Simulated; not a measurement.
Lu: geometry relaxation

The run: geometry relaxation of Lu (P6₃/mmc, 2 atoms in the cell). Method and program: DFT, PBE, plane waves, PAW, no spin polarisation.

The structure derives from an entry of the Crystallography Open Database. Figures and captions count atoms from 1; the log counts them from 0 in places.

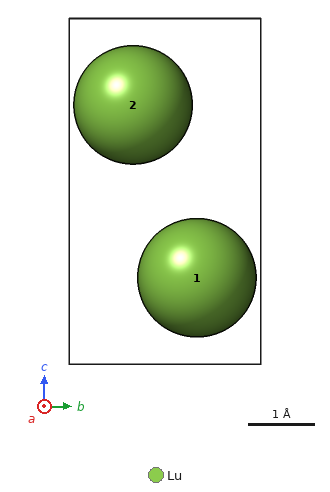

Fig. 1: The structure as given in the input (spheres-only view of the cell of the calculation, along the a axis; atoms are numbered from 1 in the order of the input).

**Input**
```yaml
crystal:
  lattice:
    - [3.3616671371, 0.0, 0.0]
    - [-1.6808335685, 2.9112891398, 0.0]
    - [0.0, 0.0, 5.2542994142]
  atoms:
    - { symbol: Lu, position: [0.3333333333, 0.6666666667, 0.25] }
    - { symbol: Lu, position: [0.6666666667, 0.3333333333, 0.75] }
basis:
  ecutwfc: 420
kpoints:
  mp_grid: { grid: [6, 6, 4] }
hamiltonian:
  xc: pbe
scf:
  occupations: { method: fermi_dirac, width: 0.15 }
output:
  forces: true
  stress: true
  eigenvalues: true
relax:
  adjacent_minimum: "off"
  f_tol: 0.01
  max_steps: 30
  cell: { stress_tol: 0.1, fix: [volume] }
```

Launched with:
```bash
dft run input.yaml --threads 1 --pin off --max-ram 2560MiB --backend cpu --events-out ev --progress --plain --runs-dir out
```

**What the program printed**
```
band count auto-derived: 31 (N_el = 50.0; filled up to band 25; 30 by the electrons, moments and atoms)
Engine: dft, x86_64-unknown-linux-gnu
Pseudopotentials: kind: paw
Pseudopotential: Lu, paw, valence charge 25, recommended cutoff 420 eV (normal), Lu.paw
Functional definition: PBE
  parameter kappa = 0.804
  parameter beta = 0.06672455060314922
  exchange = pbe_x(kappa = kappa, mu = beta*pi^2/3)
  correlation = pbe_c(beta = beta)
Crystal: 2 atoms, lattice volume = 51.423 Å³
Basis set: ecut = 420 eV, 989 PW (Γ), exchange–correlation on 48×48×72 points (8 copies of the dense FFT grid, shifted against one another)
Bands: 31, of which v1, the nominal top of the filled ones, is band 25 counted from 1 (24 counted from 0)
Symmetry: 24 space group operations
Space group: P63/mmc (ITA 194), of the structure as read, at distance tolerance 3.7e-5 Å
k-points: 21 of 144
Non-local potential: Lu, projectors of the file, l = 0: 3, l = 1: 2, l = 2: 2, l = 3: 3
PAW form: soft (Blöchl's): semilocal exchange-correlation on the pseudo side does not see the compensation charge
PAW one-centre angular grid: Lu, 590 points (default); XC on 64 Gauss nodes
Initial density: superposition of atomic densities (neutral atoms: chi_scale 0, normalization atom), corrected by the library's trained network
Initial wavefunctions: pseudopotential atomic-orbital guess
Functional: x = pbe(κ = 0.804, μ = 0.2195149727645171), c = pbe(β = 0.06672455060314922)
SCF iter   1: F=—  HF=-29464.846075 eV  |F-HF|=—  |Δ(HF+E_count)|=         —  Δρ=3.19e-3  dr2=5.42e-3  ethr=1.77e-3  ⟨swp⟩=5.5  Hψ=2820  notcnv=0
preconditioner: auto → Kerker (q_TF=auto, 2.716 Å⁻¹)  [metal: Δε(μ)=0.205 eV  Ē_g=12.704 eV  σ=0.150 eV  W_gap=0.30  n_scr=22 (ndim 8)  ℏωp=35.1 eV  f_vac=0.000  D(μ)=2.56/eV (n_scr^D=22)]
SCF iter   2: F=—  HF=-29464.837681 eV  |F-HF|=—  |Δ(HF+E_count)|=   8.39e-3  Δρ=2.55e-3  dr2=3.71e-3  ethr=1.08e-5  ⟨swp⟩=3.2  Hψ=1632  notcnv=0
SCF iter   3: F=—  HF=-29464.836078 eV  |F-HF|=—  |Δ(HF+E_count)|=   1.60e-3  Δρ=1.52e-3  dr2=1.49e-3  ethr=7.42e-6  ⟨swp⟩=3.2  Hψ=1580  notcnv=0
SCF iter   4: F=—  HF=-29464.835772 eV  |F-HF|=—  |Δ(HF+E_count)|=   3.05e-4  Δρ=8.11e-4  dr2=4.34e-4  ethr=2.98e-6  ⟨swp⟩=1.4  Hψ=805  notcnv=0
SCF iter   5: F=—  HF=-29464.835657 eV  |F-HF|=—  |Δ(HF+E_count)|=   1.15e-4  Δρ=2.00e-4  dr2=1.73e-5  ethr=8.68e-7  ⟨swp⟩=2.1  Hψ=1145  notcnv=0
SCF iter   6: F=—  HF=-29464.835646 eV  |F-HF|=—  |Δ(HF+E_count)|=   1.13e-5  Δρ=3.57e-5  dr2=4.87e-7  ethr=3.45e-8  ⟨swp⟩=2.8  Hψ=1517  notcnv=0
SCF iter   7: F=—  HF=-29464.835646 eV  |F-HF|=—  |Δ(HF+E_count)|=   3.69e-7  Δρ=7.67e-6  dr2=2.00e-8  ethr=2.00e-10  ⟨swp⟩=10.5  Hψ=4626  notcnv=0
SCF iter   8: F=-29464.835646 eV  HF=-29464.835646 eV  |F-HF|=3.70e-8  |Δ(HF+E_count)|=   1.79e-7  Δρ=3.46e-6  dr2=1.86e-9  ethr=4.00e-11  ⟨swp⟩=6.3  Hψ=3199  notcnv=0
SCF 1 converged in 8 iterations: F = -29464.835646 eV  dr2 = 1.86e-9
  greatest PAW one-centre occupation: 0.998 electrons in one spin orbital (limit 2), on the Lu atom at site 1 (counted from 0), in its partial waves of l = 0
relax step   1: F+E_penalty+E_count = -29464.83564586 eV  Δ(F+E_penalty+E_count) = +0.000e0 eV  max|allowed force component| = 5.089e-17 eV/Å  Δτ_max = 0.0000 Å  P = +7.237 GPa  Ω = 51.423 Å³  fix = [volume]  reactions: volume +7.237 GPa  (8 SCF iters, dr2 threshold 1.00e-7 eV, accepted)
Initial density: handed on by an earlier stage of this run
Initial wavefunctions: pseudopotential atomic-orbital guess (no wavefunctions were taken with the density)
iter 1 solved again at ethr=4.68e-8 eV; its pass at ethr=3.10e-3 eV (dr2=2.34e-5 eV) is discarded
SCF iter   1: F=—  HF=-29464.835653 eV  |F-HF|=—  |Δ(HF+E_count)|=         —  Δρ=3.77e-6  dr2=1.95e-9  ethr=4.68e-8  ⟨swp⟩=5.4  Hψ=5883  notcnv=0
eigensolver tolerance schedule: the retry pair's looser diagonalisation over-reported the residual by 12027.49 of it (diagonalisation noise at 0.22 of the residual, at the tolerance the schedule requests for it); recorded, not acted on — ethr = c·dr2/N_el stays at c = 1.0e-1
preconditioner: auto → Kerker (q_TF=auto, 2.716 Å⁻¹)  [metal: Δε(μ)=0.201 eV  Ē_g=12.752 eV  σ=0.150 eV  W_gap=0.29  n_scr=22 (ndim 8)  ℏωp=35.1 eV  f_vac=0.000  D(μ)=2.57/eV (n_scr^D=22)]
SCF iter   2: F=—  HF=-29464.835646 eV  |F-HF|=—  |Δ(HF+E_count)|=   7.47e-6  Δρ=5.34e-6  dr2=9.14e-9  ethr=3.89e-12  ⟨swp⟩=5.0  Hψ=2565  notcnv=0
SCF iter   3: F=—  HF=-29464.835646 eV  |F-HF|=—  |Δ(HF+E_count)|=   4.50e-9  Δρ=2.21e-6  dr2=1.36e-9  ethr=3.89e-12  ⟨swp⟩=3.0  Hψ=1506  notcnv=0
SCF iter   4: F=—  HF=-29464.835646 eV  |F-HF|=—  |Δ(HF+E_count)|=  8.00e-10  Δρ=5.80e-7  dr2=1.21e-10  ethr=2.72e-12  ⟨swp⟩=2.1  Hψ=1123  notcnv=0
SCF iter   5: F=-29464.835646 eV  HF=-29464.835646 eV  |F-HF|=1.46e-11  |Δ(HF+E_count)|=  1.46e-11  Δρ=2.27e-7  dr2=1.50e-11  ethr=1.00e-12  ⟨swp⟩=8.0  Hψ=3904  notcnv=0
SCF 2 converged in 5 iterations: F = -29464.835646 eV  dr2 = 1.50e-11
relax step   2: F+E_penalty+E_count = -29464.83564588 eV  Δ(F+E_penalty+E_count) = -2.489e-8 eV  max|allowed force component| = 4.163e-17 eV/Å  Δτ_max = 0.0000 Å  P = +7.237 GPa  Ω = 51.423 Å³  fix = [volume]  reactions: volume +7.237 GPa  stress off target by 8.12e-3 GPa on what of the cell is left free  SCF on the basis re-selected at this cell (its energy is not comparable with the rows above)  (5 SCF iters)
```

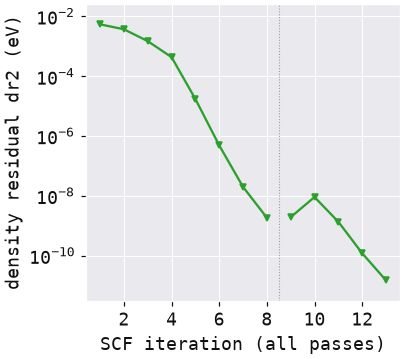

Fig. 2: Convergence of the self-consistent field: density residual dr2 against the SCF iteration. The dotted lines part the SCF passes of the relaxation: geometry steps, rejected trials and re-solves on a re-selected basis. The passes take 8 and 5 iterations.

```
basis re-selected at this cell: Δ(F+E_penalty+E_count) = -2.489e-8 eV, ΔP = -0.000 GPa vs the last step (what re-selecting the basis moved, of the pressure what is left beyond the Pulay correction that the steps carried, after the strain that the cell walked since its last selection, with what the two solves' SCF thresholds leave and, on support functions, any second-order correction that the steps lacked; it is no measure of the basis error at this ecutwfc). This SCF's stress stands 8.12e-3 GPa from its target on what of the cell is left free (relax.cell.stress_tol is 1.00e-1 GPa) and its largest allowed force component is 4.16e-17 eV/Å (relax.f_tol is 1.00e-2 eV/Å): within both
SCF converged after 5 iterations
Free energy (F): -29464.835646 eV
Harris-Foulkes:  -29464.835646 eV  (|F-HF|=1.46e-11)
Internal energy: -29464.646629 eV  (E = F + TS)
E sigma→0 (E₀):  -29464.741137 eV
Entropy (-TS):   -0.189017 eV (-94.509 meV/atom)
Fermi energy:    15.768911 eV
--- Per-component energies (eV) ---
  E_band       = 105.090017
  E_kinetic    = 842.852640
  E_local      = -12863.098552  (includes V_loc(G=0)·N_el)
  E_nonlocal   = 1152.759215
  E_hartree    = 5394.611966
  E_xc         = -438.144096
  E_vxc        = -518.973467  (∫ρ·V_xc dr)
  E_paw        = -14749.364037  (= ΣΔE_a)
  E_vpaw       = 702.325794  (= ΣTr[D̂ρ^β])
  E_aug_tail   = 0.000070  (compensation charges beyond the density's cutoff)
  E_ewald      = -8804.263835
  E_smearing   = -0.189017  (= −TS)
  E_closure    = -0.000000  (closes the sum)
  Σ components = -29464.835646   (vs F -29464.835646, Δ=0.00e0)
--- Forces (eV/Å), atoms counted from 1 ---
  atom   1  Lu     0.00000000    -0.00000000     0.00000000
  atom   2  Lu    -0.00000000     0.00000000     0.00000000
  max |Σ_I F_I| component: 9.25e-18 eV/Å
--- Stress (GPa, compression-positive) ---
        7.232577      -0.000000       0.000000
       -0.000000       7.232577       0.000000
        0.000000       0.000000       7.244764
  P = ⅓ Tr σ = 7.2366 GPa (72.366 kbar)
--- Band table (eV; the first three rows and the last of 21) ---
  k-point 0: bands = ["-40.1243", "-40.0610", "-11.2745", "-10.6185", "-10.6185", "-10.4941", "-10.4941", "-10.4525", "9.4229", "11.0279", "11.0400", "11.0515", "11.0853", "11.0853", "11.0945", "11.0945", "11.1095", "11.1095", "11.1187", "11.1535", "11.1535", "11.1816", "11.1873", "13.1354", "16.8571", "18.0498", "18.0498", "18.5354", "18.9085", "18.9085", "19.5022"]
  k-point 1: bands = ["-40.1151", "-40.0703", "-11.1617", "-10.6005", "-10.6005", "-10.5812", "-10.5125", "-10.5125", "9.9450", "11.0166", "11.0378", "11.0641", "11.0646", "11.0646", "11.0863", "11.0863", "11.1139", "11.1295", "11.1295", "11.1673", "11.1673", "11.1824", "11.1865", "12.6686", "16.6131", "17.8501", "17.8501", "18.0193", "18.4904", "18.4904", "20.3020"]
  k-point 2: bands = ["-40.0928", "-40.0928", "-10.8793", "-10.8793", "-10.5567", "-10.5567", "-10.5567", "-10.5567", "11.0165", "11.0165", "11.0638", "11.0638", "11.0638", "11.0638", "11.0943", "11.0943", "11.1625", "11.1625", "11.1625", "11.1625", "11.1844", "11.1844", "11.2888", "11.2888", "17.0303", "17.0303", "17.9424", "17.9424", "17.9424", "17.9424", "21.6843"]
  k-point 20: bands = ["-40.0603", "-40.0603", "-11.1023", "-11.1023", "-10.9046", "-10.9046", "-10.5888", "-10.5888", "11.0756", "11.0756", "11.0833", "11.0833", "11.0868", "11.0868", "11.0972", "11.0972", "11.1083", "11.1083", "11.1215", "11.1215", "11.1559", "11.1559", "15.1038", "15.1038", "15.2389", "15.2389", "16.3119", "16.3119", "19.4263", "19.4263", "21.6746"]
--- Relaxed structure (1 steps of the walk, 1 accepted, 1 SCFs on fresh bases) ---
  F+E_penalty+E_count = -29464.83564588 eV   max|allowed force component| = 4.163e-17 eV/Å   (the final SCF, on the basis selected at the relaxed cell)
  cell:  # Å, volume = 51.4227 Å³
    - [3.361667137102364, -2.8867507994745864e-11, 0.0]
    - [-1.680833568526182, 2.9112891398123866, 0.0]
    - [0.0, 0.0, 5.2542994142]
  atoms:
    - { symbol: Lu, position: [0.3333333333333333, 0.6666666666666667, 0.25] }
    - { symbol: Lu, position: [0.6666666666666667, 0.33333333333333337, 0.75] }
```

**Trajectory as extended XYZ (Å, eV, eV/Å), 2 frames, from step=1 to step=2**
```
2
Lattice="3.3617 0.0000 0.0000 -1.6808 2.9113 0.0000 0.0000 0.0000 5.2543" Properties=species:S:1:pos:R:3:forces:R:3 step=1 energy=-29464.83565 pressure_GPa=7.24
Lu    0.0000    1.9409    1.3136    0.0000   0.0000   0.0000
Lu    1.6808    0.9704    3.9407    0.0000   0.0000   0.0000
2
Lattice="3.3617 0.0000 0.0000 -1.6808 2.9113 0.0000 0.0000 0.0000 5.2543" Properties=species:S:1:pos:R:3:forces:R:3 step=2 energy=-29464.83565 pressure_GPa=7.24
Lu    0.0000    1.9409    1.3136    0.0000   0.0000   0.0000
Lu    1.6808    0.9704    3.9407    0.0000   0.0000   0.0000
```

**Key numbers**

- outcome: converged
- space group (tolerance 0.01 Å): P6₃/mmc (194)
- electrons treated: 50
- free energy: −29464.8356 eV
- Fermi energy: 15.769 eV
- gap on the k-point mesh: none (metallic)
- pressure: 7.24 GPa
- final volume: 51.42 Å³
- largest force (length of the vector) at the end: under 0.001 eV/Å
- final cell: a = 3.362 Å, b = 3.362 Å, c = 5.254 Å, α = 90.00°, β = 90.00°, γ = 120.00°
- hardware: 1 thread of Intel Xeon (Sapphire Rapids), 64 GiB of memory available, shared host
- wall time: 3.2 s
- peak memory: 0.4 GiB

**Remarks**

Settings chosen away from the usual ones: volume x 0.88, shape and atoms relaxed. These settings are looser than, or depart from, a standard set-up, so the numbers are not reference values for this system. Results for this metal are sensitive to the k-point mesh.
